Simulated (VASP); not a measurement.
**ZnO (zincite) with PBE: from relaxation to properties**

How well does PBE reproduce what experiment finds for ZnO (zincite)? The cell is relaxed first, and properties follow on it. The steps: full relaxation (PBE), second relaxation, density, ELF and potential (PBE), bands along the symmetry lines (PBE), density of states (PBE), zone-centre phonons (PBE), independent-particle dielectric function (PBE), core levels (PBE), bands along the symmetry lines (HSE06) and bands along the symmetry lines (TB-mBJ). The start is a cell from a database of measured crystal structures.

Main program and level: VASP 6.6.1; PBE; plane waves and PAW (Zn, O), in the first sound run; inputs show where later runs differ.

Experimental background.

For ZnO, wurtzite (polycrystalline, from oxalate precursor, 298 K), “Local structures of polar wurtzites Zn1-xMgxO studied by Raman and 67Zn/25Mg NMR spectroscopies and by total neutron scattering” (2008, arxiv:0808.0492) gives, by time-of-flight neutron powder diffraction: lattice constant a (a, Rietveld) 3.24945 ± 1e-05 Å; lattice constant c (c, Rietveld) 5.20574 ± 3e-05 Å.

For ZnO, wurtzite (bulk crystal), “Effect of Strain and Surface Proximity on the Acceptor Grouping in ZnO” (2023, pmc:10652265) quotes earlier work: band gap (experimental band gap quoted from earlier work) about 3.38 eV [literature gap quoted in the computational methods as the target for the +U parameters …].

“Two Photon–Pumped Whispering‐Gallery Mode Lasing and Dynamic Regulation” (2019, pmc:6864518) reports for ZnO, wurtzite, by polarised confocal micro-Raman, 532 nm (single microrod grown by vapour-phase transport, unstrained, light polarised perpendicular to c, 300 K): Raman mode (E2(low)) 95 cm⁻¹ [single microrod on PET; all modes in this set lie about 4 cm-1 below usual ZnO values …]; Raman mode (A1(TO)) 374 cm⁻¹ [single microrod on PET; all modes in this set lie about 4 cm-1 below usual ZnO values …]; Raman mode (E2(high)) 434.6 cm⁻¹ [single microrod on PET; all modes in this set lie about 4 cm-1 below usual ZnO values …].

**1. Set-up**

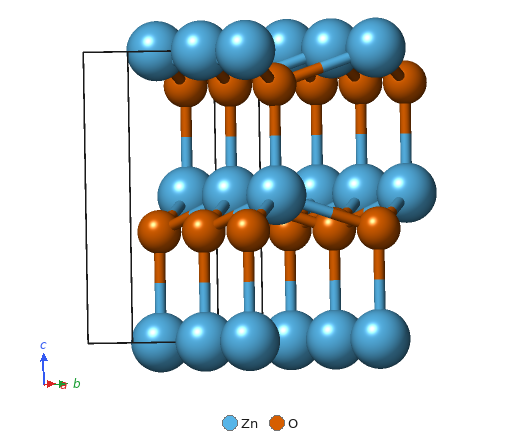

The cell as given, slightly off an axis (zinc blue, oxygen orange). 3×2×1 cells are drawn. Some periodic images of atoms are drawn too.

**2. Full relaxation (PBE)**

Properties are meant for the cell that this level of theory prefers, so cell and atoms are relaxed first (ISIF = 3) until forces and stress are small; EDIFFG sets the threshold. PBE, the usual starting point, adds the gradient of the density.

Input file INCAR:

```
SYSTEM = ZnO
PREC = Accurate
ENCUT = 520
EDIFF = 1E-06
NELM = 100
ISMEAR = 0
SIGMA = 0.05
LREAL = .FALSE.
ALGO = Normal
GGA = PE
NBANDS = 24
LORBIT = 11
LWAVE = .FALSE.
LCHARG = .FALSE.
KPAR = 4
IBRION = 2
NSW = 60
ISIF = 3
EDIFFG = -0.01
```

Input file POSCAR:

```
ZnO
1.0
    3.2493080000      0.0000000000      0.0000000000
   -1.6246540000      2.8139832727      0.0000000000
    0.0000000000      0.0000000000      5.2057090000
Zn O
2 2
Direct
    0.3333333333      0.6666666667      0.5000000000
    0.6666666667      0.3333333333      0.0000000000
    0.6666666667      0.3333333333      0.3790100000
    0.3333333333      0.6666666667      0.8790100000
```

Input file KPOINTS:

```
Automatic mesh
0
Gamma
8 8 5
0 0 0
```

PAW data sets: Zn and O (PBE family, release 64).

Command:

```console
$ mpirun -np 4 vasp_std
```

The program printed:

```text
[banner, memory and clock lines left out]
running    4 mpi-ranks, on    1 nodes
 distrk:  each k-point on    1 cores,    4 groups
 distr:  one band on    1 cores,    1 groups

 POSCAR found type information on POSCAR ZnO
 POSCAR found :  2 types and       4 ions
 LDA part: xc-table for (Slater+PW92), standard interpolation
 POSCAR, INCAR and KPOINTS ok, starting setup
 FFT: planning ... GRIDC
 FFT: planning ... GRID_SOFT
 FFT: planning ... GRID
 WAVECAR not read
 entering main loop
       N       E                     dE             d eps       ncg     rms          rms(c)
DAV:   1     0.280790338803E+03    0.28079E+03   -0.18695E+04  1464   0.219E+03
DAV:   2     0.658407105114E+01   -0.27421E+03   -0.26080E+03  1568   0.422E+02
DAV:   3    -0.206439255831E+02   -0.27228E+02   -0.27007E+02  1616   0.139E+02
DAV:   4    -0.210618370989E+02   -0.41791E+00   -0.41766E+00  1688   0.183E+01
DAV:   5    -0.210643542348E+02   -0.25171E-02   -0.25171E-02  1640   0.136E+00    0.147E+01
DAV:   6    -0.176703757715E+02    0.33940E+01   -0.90311E+00  2496   0.666E+01    0.905E+00
DAV:   7    -0.178517455154E+02   -0.18137E+00   -0.27202E+00  1480   0.182E+01    0.537E+00
DAV:   8    -0.178663707980E+02   -0.14625E-01   -0.60589E-01  2176   0.780E+00    0.166E+00
DAV:   9    -0.178145217654E+02    0.51849E-01   -0.12586E-01  2200   0.665E+00    0.311E-01
DAV:  10    -0.178175029728E+02   -0.29812E-02   -0.43961E-02  1472   0.146E+00    0.144E-01
DAV:  11    -0.178174992625E+02    0.37103E-05   -0.97114E-04  1984   0.339E-01    0.293E-02
DAV:  12    -0.178175538225E+02   -0.54560E-04   -0.77639E-05  1664   0.105E-01    0.304E-02
DAV:  13    -0.178175495650E+02    0.42575E-05   -0.20122E-05  1928   0.897E-02    0.111E-02
DAV:  14    -0.178175485278E+02    0.10372E-05   -0.89536E-06  1696   0.358E-02    0.390E-03
DAV:  15    -0.178175480574E+02    0.47045E-06   -0.10146E-06   968   0.109E-02
   1 F= -.17817548E+02 E0= -.17817548E+02  d E =-.178175E+02
 curvature:   0.00 expect dE= 0.000E+00 dE for cont linesearch  0.000E+00
 trial: gam= 0.00000 g(F)=  0.109E-02 g(S)=  0.119E+00 ort = 0.000E+00 (trialstep = 0.100E+01)
 search vector abs. value=  0.120E+00
 bond charge predicted
       N       E                     dE             d eps       ncg     rms          rms(c)
DAV:   1    -0.194064415006E+02   -0.15889E+01   -0.23471E+01  1688   0.939E+01    0.907E+00
DAV:   2    -0.180285191369E+02    0.13779E+01   -0.44392E+00  1872   0.369E+01    0.345E+00
DAV:   3    -0.178952694055E+02    0.13325E+00   -0.15864E-01  1904   0.116E+01    0.201E+00
DAV:   4    -0.178463993693E+02    0.48870E-01   -0.67857E-02  2088   0.352E+00    0.264E-01
DAV:   5    -0.178460096779E+02    0.38969E-03   -0.11085E-02  1552   0.909E-01    0.564E-02
DAV:   6    -0.178460271399E+02   -0.17462E-04   -0.17965E-04  2008   0.273E-01    0.341E-02
DAV:   7    -0.178460485187E+02   -0.21379E-04   -0.10640E-04  2192   0.211E-01    0.202E-02
DAV:   8    -0.178460455553E+02    0.29634E-05   -0.57785E-05  1528   0.153E-01    0.273E-03
DAV:   9    -0.178460457200E+02   -0.16473E-06   -0.14393E-06  1208   0.143E-02
   2 F= -.17846046E+02 E0= -.17846046E+02  d E =-.284977E-01
[...]
3 F= -.17855870E+02 E0= -.17855870E+02  d E =-.383223E-01
[...]
4 F= -.17855855E+02 E0= -.17855855E+02  d E =-.383067E-01
[...]
5 F= -.17855912E+02 E0= -.17855912E+02  d E =-.575841E-04
[...]
6 F= -.17855920E+02 E0= -.17855920E+02  d E =-.649258E-04
 curvature:  -0.66 expect dE=-0.475E-04 dE for cont linesearch -0.349E-10
 trial: gam= 0.40348 g(F)=  0.340E-04 g(S)=  0.375E-04 ort =-0.701E-07 (trialstep = 0.101E+01)
 search vector abs. value=  0.866E-04
 bond charge predicted
       N       E                     dE             d eps       ncg     rms          rms(c)
DAV:   1    -0.178564763735E+02   -0.55649E-03   -0.17508E-02  1856   0.175E+00    0.173E-01
DAV:   2    -0.178560386291E+02    0.43774E-03   -0.22500E-03  1888   0.832E-01    0.642E-02
DAV:   3    -0.178559901272E+02    0.48502E-04   -0.43351E-05  2048   0.158E-01    0.372E-02
DAV:   4    -0.178559700065E+02    0.20121E-04   -0.32338E-05  1960   0.633E-02    0.576E-03
DAV:   5    -0.178559698244E+02    0.18212E-06   -0.41245E-06  1504   0.194E-02
   7 F= -.17855970E+02 E0= -.17855970E+02  d E =-.501259E-04
 trial-energy change:   -0.000050  1 .order   -0.000055   -0.000072   -0.000038
 step:   2.1607(harm=  2.1607)  dis= 0.00146  next Energy=   -17.855997 (dE=-0.771E-04)
 reached required accuracy - stopping structural energy minimisation
```

The job ended after 60 s (4 MPI ranks of AMD EPYC 7R43, shared host; peak memory 0.6 GiB).

Lines that name or quote the potential files are left out of all logs, and their timing lines are given in words.

Parts of OUTCAR (step 2):

```text
ion  position               nearest neighbor table
   1  0.333  0.667  0.500-   4 1.97   3 1.98   3 1.98   3 1.98
   2  0.667  0.333  0.000-   3 1.97   4 1.98   4 1.98   4 1.98
   3  0.667  0.333  0.379-   2 1.97   1 1.98   1 1.98   1 1.98
   4  0.333  0.667  0.879-   1 1.97   2 1.98   2 1.98   2 1.98

  LATTYP: Found a hexagonal cell.
 ALAT       =     3.2493080000
 C/A-ratio  =     1.6020977390

 Subroutine GETGRP returns: Found 12 space group operations
 (whereof  6 operations were pure point group operations)

The static configuration has the point symmetry C_3v.
 The point group associated with its full space group is C_6v.

 Found     30 irreducible k-points:

   k-points           NKPTS =     30   k-points in BZ     NKDIM =     30   number of bands    NBANDS=     24

   dimension x,y,z NGX =    24 NGY =   24 NGZ =   40
   dimension x,y,z NGXF=    48 NGYF=   48 NGZF=   80

   ENCUT  =  520.0 eV  38.22 Ry    6.18 a.u.   6.04  6.04  9.68*2*pi/ulx,y,z

   NELECT =      36.0000    total number of electrons

 k-points in reciprocal lattice and weights: Automatic mesh
   0.00000000  0.00000000  0.00000000       0.003
   0.12500000  0.00000000  0.00000000       0.019
   0.25000000  0.00000000  0.00000000       0.019
   0.37500000  0.00000000  0.00000000       0.019
   0.50000000  0.00000000  0.00000000       0.009
   0.12500000  0.12500000  0.00000000       0.019
   0.25000000  0.12500000  0.00000000       0.038
   0.37500000  0.12500000  0.00000000       0.038
   0.25000000  0.25000000  0.00000000       0.019
[...]
0.25000000  0.25000000  0.40000000       0.038
   0.37500000  0.25000000  0.40000000       0.038

 average (electrostatic) potential at core
       1 -36.1250       2 -36.1250       3 -73.3798       4 -73.3798

 E-fermi :   1.1267

 k-point     1 :       0.0000    0.0000    0.0000
  band No.  band energies     occupation
    ...
     14       0.0917      2.00000
     15       0.0917      2.00000
     16       0.7584      2.00000
     17       0.8351      2.00000
     18       0.8351      2.00000
     19       1.5522      0.00000
     20       5.8934      0.00000
     21       8.8895      0.00000
     22      13.5133      0.00000
     23      13.5133      0.00000
    ...

 k-point     2 :       0.1250    0.0000    0.0000
  band No.  band energies     occupation
    ...
     14      -0.4473      2.00000
     15      -0.1024      2.00000
     16       0.0276      2.00000
     17       0.6606      2.00000
     18       0.7303      2.00000
     19       2.5635      0.00000
     20       6.4945      0.00000
     21       8.8936      0.00000
     22      12.1509      0.00000
     23      13.6478      0.00000
    ...

 k-point     3 :       0.2500    0.0000    0.0000
  band No.  band energies     occupation
    ...
     14      -1.5674      2.00000
     15      -0.8604      2.00000
     16      -0.5713      2.00000
     17       0.3593      2.00000
     18       0.4620      2.00000
     19       3.9937      0.00000
     20       7.6482      0.00000
     21       8.8726      0.00000
     22      10.3291      0.00000
     23      12.1828      0.00000
    ...

  Total        0.0116586      0.0116586      0.0131033      0.0000000      0.0000000      0.0000000
  in kB        0.3761842      0.3761842      0.4227980      0.0000000      0.0000000      0.0000000
  external PRESSURE =       0.3917221 kB  Pullay stress =       0.0000000 kB

  energy-cutoff  :      520.00
  volume of cell :       49.65
      direct lattice vectors                 reciprocal lattice vectors
     3.288506475 -0.000000000 -0.000000000     0.304089412  0.175566104 -0.000000000
    -1.644253238  2.847930148 -0.000000000    -0.000000000  0.351132208 -0.000000000
     0.000000000  0.000000000  5.301877625     0.000000000  0.000000000  0.188612426

 POSITION                                       TOTAL-FORCE (eV/Angst)
 -----------------------------------------------------------------------------------
     -0.00000      1.89862      2.64934        -0.000000      0.000000      0.008949
      1.64425      0.94931      5.30028         0.000000      0.000000      0.008949
      1.64425      0.94931      2.01107         0.000000     -0.000000     -0.008949
     -0.00000      1.89862      4.66201         0.000000     -0.000000     -0.008949
 -----------------------------------------------------------------------------------
    total drift:                               -0.000001     -0.000001     -0.000557

  FREE ENERGIE OF THE ION-ELECTRON SYSTEM (eV)
  ---------------------------------------------------
  free  energy   TOTEN  =       -17.8559698244 eV

  energy  without entropy=      -17.8559698244  energy(sigma->0) =      -17.85596982

 reached required accuracy - stopping structural energy minimisation

 total charge
# of ion       s       p       d       tot
------------------------------------------
    1        0.446   0.452   9.890  10.788
    2        0.446   0.452   9.890  10.788
    3        1.552   3.436   0.000   4.987
    4        1.552   3.436   0.000   4.987
--------------------------------------------------
tot          3.996   7.775  19.780  31.551

[... 3 further parts left out ...]
```

CONTCAR:

```
ZnO
   1.00000000000000
     3.2885064751773867   -0.0000000000000000   -0.0000000000000000
    -1.6442532375886934    2.8479301479925061   -0.0000000000000000
     0.0000000000000000    0.0000000000000000    5.3018776254963367
  Zn              O
     2     2
Direct
     0.3333333332999970    0.6666666667000030    0.4996979180764674
     0.6666666667000030    0.3333333332999970    0.9996979180764676
     0.6666666667000030    0.3333333332999970    0.3793120819235336
     0.3333333332999970    0.6666666667000030    0.8793120819235334
```

The gap is read on the k-mesh alone, so it is an upper bound where the band edges lie off the mesh. The run keeps the 12 symmetry operations of its start, so it cannot find a distortion of lower symmetry.

Relaxation path:

```tsv
step	energy less that of the first step (eV)	largest force (eV/Å)	pressure (GPa)	volume (Å³)
1	0.0000	0.0750	6.04	47.60
2	-0.0285	0.0292	-2.78	50.76
3	-0.0383	0.0021	-0.03	49.65
4	-0.0383	0.0008	0.06	49.61
5	-0.0384	0.0099	0.19	49.60
6	-0.0384	0.0133	0.10	49.60
7	-0.0384	0.0089	0.04	49.65
```

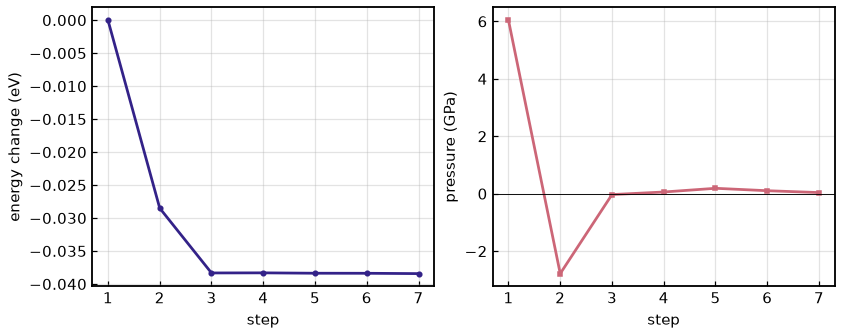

Energy and pressure along the relaxation.

```tsv
conventional cell, symmetrised	before	after	change
a (Å)	3.249	3.289	+1.2 %
b (Å)	3.249	3.289	+1.2 %
c (Å)	5.206	5.302	+1.8 %
volume (Å³/atom)	11.90	12.41	+4.3 %
```

Final coordinates:

```xyz
4
Lattice="3.2885 0.0000 0.0000 -1.6443 2.8479 0.0000 0.0000 0.0000 5.3019" Properties=species:S:1:pos:R:3 pbc="T T T"
Zn    0.0000    1.8986    2.6493
Zn    1.6443    0.9493   -0.0016
O     1.6443    0.9493    2.0111
O     0.0000    1.8986    4.6620
```

This step gave:

```
electrons                       : 36
bands                           : 24
irreducible k-points            : 30
symmetry operations             : 12
free energy (TOTEN)             : -17.86 eV
Fermi energy                    : 1.127 eV
pressure                        : 0.03917 GPa
metallic                        : no
valence top at k                : 0, 0, 0
conduction bottom at k          : 0, 0, 0
least direct gap at k           : 0, 0, 0
SCF cycles over all ionic steps : 51
gap on the k-mesh               : 0.7171 eV
least direct gap on the k-mesh  : 0.7171 eV
```

It ends with a largest force of 0.009 eV/Å and a pressure of 0.04 GPa. The volume lies +4.3 % from that of the database's start.

**3. Second relaxation**

The basis stayed that of the start cell while the cell moved. A rerun from the cell reached resets it; the error of the finite cutoff stays. The mesh changes with the cell too.

INCAR is that of step 2.

Input file POSCAR:

```
ZnO
1.0
    3.2885064752      0.0000000000      0.0000000000
   -1.6442532376      2.8479301480      0.0000000000
    0.0000000000      0.0000000000      5.3018776255
Zn O
2 2
Direct
    0.3333333333      0.6666666667      0.4996979181
    0.6666666667      0.3333333333      0.9996979181
    0.6666666667      0.3333333333      0.3793120819
    0.3333333333      0.6666666667      0.8793120819
```

Input file KPOINTS:

```
Automatic mesh
0
Gamma
8 8 4
0 0 0
```

Command:

```console
$ mpirun -np 4 vasp_std
```

The program printed:

```text
[... set-up lines as in an earlier step ...]
 entering main loop
       N       E                     dE             d eps       ncg     rms          rms(c)
DAV:   1     0.289586938800E+03    0.28959E+03   -0.18656E+04  1440   0.217E+03
DAV:   2     0.736054739614E+01   -0.28223E+03   -0.26815E+03  1592   0.428E+02
DAV:   3    -0.206606836221E+02   -0.28021E+02   -0.27821E+02  1608   0.141E+02
DAV:   4    -0.211050091429E+02   -0.44433E+00   -0.44401E+00  1696   0.189E+01
DAV:   5    -0.211077184938E+02   -0.27094E-02   -0.27093E-02  1592   0.139E+00    0.139E+01
DAV:   6    -0.177228690226E+02    0.33848E+01   -0.92878E+00  2488   0.680E+01    0.843E+00
DAV:   7    -0.178934213611E+02   -0.17055E+00   -0.27136E+00  1560   0.183E+01    0.503E+00
DAV:   8    -0.179067449263E+02   -0.13324E-01   -0.62993E-01  2000   0.773E+00    0.165E+00
DAV:   9    -0.178551151103E+02    0.51630E-01   -0.12906E-01  2144   0.688E+00    0.313E-01
DAV:  10    -0.178578280206E+02   -0.27129E-02   -0.41227E-02  1464   0.148E+00    0.133E-01
DAV:  11    -0.178578783090E+02   -0.50288E-04   -0.70913E-04  1752   0.388E-01    0.461E-02
DAV:  12    -0.178578935848E+02   -0.15276E-04   -0.15826E-04  1952   0.359E-01    0.202E-02
DAV:  13    -0.178579067999E+02   -0.13215E-04   -0.35657E-05  1736   0.109E-01    0.216E-02
DAV:  14    -0.178579005653E+02    0.62346E-05   -0.19123E-05  1872   0.418E-02    0.328E-03
DAV:  15    -0.178579003874E+02    0.17787E-06   -0.25669E-06  1336   0.139E-02
   1 F= -.17857900E+02 E0= -.17857900E+02  d E =-.178579E+02
 curvature:   0.00 expect dE= 0.000E+00 dE for cont linesearch  0.000E+00
 trial: gam= 0.00000 g(F)=  0.146E-04 g(S)=  0.537E-05 ort = 0.000E+00 (trialstep = 0.100E+01)
 search vector abs. value=  0.200E-04
 reached required accuracy - stopping structural energy minimisation
```

Run time: 20 s. Hardware: 4 MPI ranks; peak memory 0.59 GiB.

OUTCAR, selected parts (step 3):

```text
  LATTYP: Found a hexagonal cell.
 ALAT       =     3.2885064752
 C/A-ratio  =     1.6122448490

 Found     30 irreducible k-points:

   ENCUT  =  520.0 eV  38.22 Ry    6.18 a.u.   6.11  6.11  9.86*2*pi/ulx,y,z

   NELECT =      36.0000    total number of electrons

 E-fermi :   1.1267

 k-point     1 :       0.0000    0.0000    0.0000
  band No.  band energies     occupation
    ...
     14       0.0919      2.00000
     15       0.0919      2.00000
     16       0.7588      2.00000
     17       0.8353      2.00000
     18       0.8353      2.00000
     19       1.5522      0.00000
     20       5.8934      0.00000
     21       8.8896      0.00000
     22      13.5133      0.00000
     23      13.5133      0.00000
    ...

 k-point     2 :       0.1250    0.0000    0.0000
  band No.  band energies     occupation
    ...
     14      -0.4471      2.00000
     15      -0.1022      2.00000
     16       0.0278      2.00000
     17       0.6610      2.00000
     18       0.7305      2.00000
     19       2.5635      0.00000
     20       6.4945      0.00000
     21       8.8936      0.00000
     22      12.1508      0.00000
     23      13.6478      0.00000
    ...

  Total        0.0087271      0.0087271      0.0171039      0.0000000      0.0000000      0.0000000
  in kB        0.2815934      0.2815934      0.5518845      0.0000000      0.0000000      0.0000000
  external PRESSURE =       0.3716904 kB  Pullay stress =       0.0000000 kB

  energy-cutoff  :      520.00
  volume of cell :       49.65
      direct lattice vectors                 reciprocal lattice vectors
     3.288506475  0.000000000  0.000000000     0.304089412  0.175566104  0.000000000
    -1.644253238  2.847930148  0.000000000     0.000000000  0.351132208  0.000000000
     0.000000000  0.000000000  5.301877626     0.000000000  0.000000000  0.188612426

 POSITION                                       TOTAL-FORCE (eV/Angst)
 -----------------------------------------------------------------------------------
     -0.00000      1.89862      2.64934         0.000000     -0.000000      0.008706
      1.64425      0.94931      5.30028        -0.000000      0.000000      0.008706
      1.64425      0.94931      2.01107         0.000000     -0.000000     -0.008706
     -0.00000      1.89862      4.66201        -0.000000      0.000000     -0.008706
 -----------------------------------------------------------------------------------
    total drift:                               -0.000001     -0.000001     -0.000710

  FREE ENERGIE OF THE ION-ELECTRON SYSTEM (eV)
  ---------------------------------------------------
  free  energy   TOTEN  =       -17.8579003874 eV

  energy  without entropy=      -17.8579003874  energy(sigma->0) =      -17.85790039

 total charge
# of ion       s       p       d       tot
------------------------------------------
    1        0.446   0.452   9.890  10.788
    2        0.446   0.452   9.890  10.788
    3        1.550   3.436   0.000   4.986
    4        1.550   3.436   0.000   4.986
--------------------------------------------------
tot          3.993   7.776  19.780  31.548

[... 5 parts as in an earlier step ...]

[... 7 further parts left out ...]
```

Little changed from the start: no atom moved by 0.005 Å and no cell edge by 0.1 %.

A gap read on the k-mesh alone can miss the band edges.

This step gave:

```
pressure                        : 0.03717 GPa
SCF cycles over all ionic steps : 15
gap on the k-mesh               : 0.7169 eV
least direct gap on the k-mesh  : 0.7169 eV
```

It ends with a largest force of 0.009 eV/Å and a pressure of 0.04 GPa. The volume moved by under 0.01 %: the run met its threshold at the first step.

(Part 1 of 6 ends here.)

[Lines on the potential files, build, host, timing and source positions are cut from VASP's logs without a mark.]

[Logs are printed without paths, hosts, clocks, repeated set-up lines and the standing remarks that a program may print on its own settings, such as how far it seeks lower states.]

[Hosts, paths, dates, database ids (printed as entryN), source tags and the programs' standing remarks are cut or masked in the printed files.]

[A measured line is paired with the nearest computed mode of its activity, which favours agreement.]

[In band tables of VASP the shares of atoms and orbitals are scaled to a sum of 1 inside the atoms' spheres.]
